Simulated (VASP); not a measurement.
# Structure of Co₂Si

Co₂Si (space group Pnma, No. 62), with a = 4.808 Å, b = 3.671 Å and c = 6.971 Å. Cell and atoms were relaxed with PBEsol in VASP.

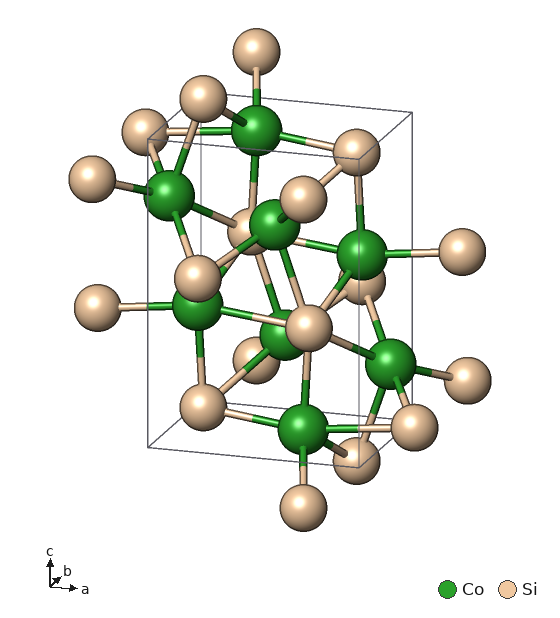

The frame is the conventional cell. Atoms beyond the cell are drawn where they complete the neighbours of those inside.

Of the 8 Co atoms in the cell, 4 have five Si neighbours, three at 2.31–2.39 Å and two at 2.54 Å, at the corners of a distorted square pyramid. The other 4 have five Si neighbours, four at 2.27–2.30 Å and one at 2.55 Å. Each Si is bound to ten Co. The bonds link all atoms into one three-dimensional net.

The conventional cell holds 4 formula units in 123.0 Å³, which makes a density of 7.88 g/cm³. The relaxed cell's volume is 5.9 % smaller than the measured one.

The run (VASP, cell relaxation, PBEsol, spin-polarised, Co2Si, 12 atoms, k-mesh 6×7×4, cutoff 520 eV) took 15 min on 8 MPI ranks of Intel Xeon 6975P-C (Granite Rapids), shared host.
